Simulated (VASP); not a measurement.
# Band structure of CuPt, by element

CuPt (space group R3̄m, No. 166); a = 2.650 Å and c = 12.384 Å. An LDA calculation by VASP (16 × 16 × 16 k-points). The size of the dots shows how much of each state lies on each element, as shares of the weight projected on atoms.

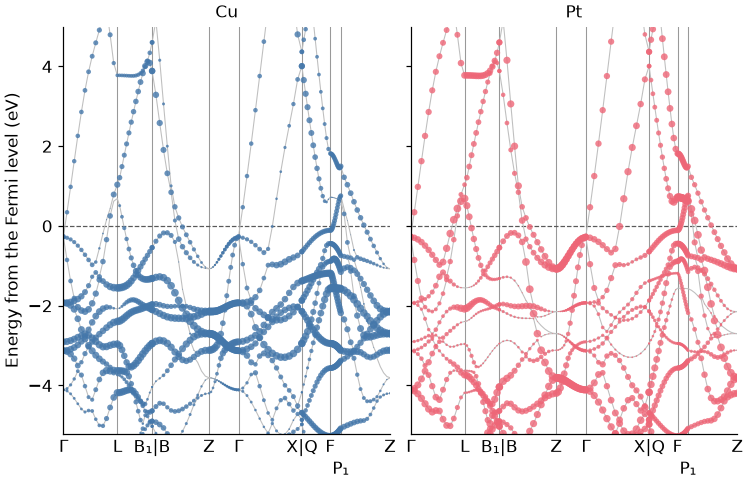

Within 0.3 eV of the Fermi level the states on these lines have 64 % of their weight on Pt and 36 % on Cu. No spin–orbit coupling is included, which for Pt changes the bands noticeably. The run says nothing on whether this crystal structure is the stable one.

Measured cost: 83 s on 2 MPI ranks of Intel Xeon Platinum 8488C (Sapphire Rapids), shared host (VASP, SCF and bands, LDA, CuPt, 2 atoms, k-mesh 16×16×16, cutoff 400 eV).
